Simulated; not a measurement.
Below: the site moment of EuGa4, space group I4/mmm.

Level of theory: LDA with U = 6 eV on Eu f; plane-wave spin-polarised DFT, collinear, default PAW files, self-consistent single point. Settings: cutoff 420 eV, 7×14×14 k-mesh, Fermi-Dirac occupations, smearing width 0.15 eV, search for lower states off, initial order antiferro q=(1/2,1/2,1/2) +-, supercell matrix ([2, 0, 0], [1, 1, 0], [1, 0, 1]), start orbitals atoms, starting moments 7 -7 0 0 0 0 0 0 0 0 μB. The program's warnings: filled band counts differ across k points. Functional: LDA with U = 6 eV on Eu f. The state is antiferromagnetic and need not be the lowest. The cell is a database entry; whether it is the phase that this substance takes at low temperature was not checked, so the results belong to this structure alone. The program's own search for lower states was off in the run that this rests on. The 4f shell is half filled, so it carries no orbital moment to first order.

The database entry behind the starting cell differs from later determinations by our own check (about 0.5 % long), so it need not match the best structure at ambient conditions.

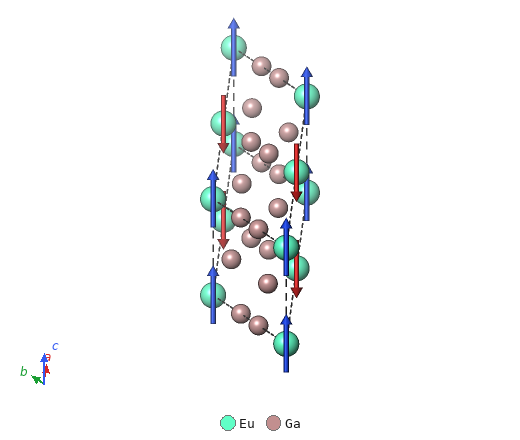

Site moment as arrows, the longest 6.95 μB. Up and down stand for the sign. Arrows give size and sign along the axis of quantisation, drawn up and down the page. The two directions have two colours. Some periodic images of atoms are drawn too.

Q: Read off the main features.

Of the site moment by atom, the largest in size is 6.95 μB, on Eu1. By Hund's rule a half-filled 4f shell holds seven parallel spins, so Eu carries about 7 μB. Opposed moments of equal size cancel, so the cell has no net moment. Symmetry leaves 3 kinds of site among the 10 atoms, and equivalent atoms carry values of equal size.

Site moment by atom:

```csv
atom,site moment (μB)
Eu1,6.95
Eu2,-6.95
Ga3,0.00
Ga4,0.00
Ga5,0.00
Ga6,0.00
Ga7,0.00
Ga8,0.00
Ga9,0.00
Ga10,0.00
```

Cost of the run (SCF, LDA+U, spin-polarised, EuGa4, 10 atoms, k-mesh 7×14×14, cutoff 420 eV): 2.1 min of wall time on 4 threads of Arm Neoverse V2, shared host.

[Logs and program files are shortened in this print: banners, set-up blocks, solver, clock and traceback lines can be left out without a mark of their own.]

[Logs are printed without paths, hosts, clocks, repeated set-up lines and the standing remarks that a program may print on its own settings, such as how far it seeks lower states.]

[Hosts, paths, dates, database ids (printed as entryN), source tags and the programs' standing remarks are cut or masked in the printed files.]

[Where a cell is said to come from a database of computed structures, the database is the Materials Project.]
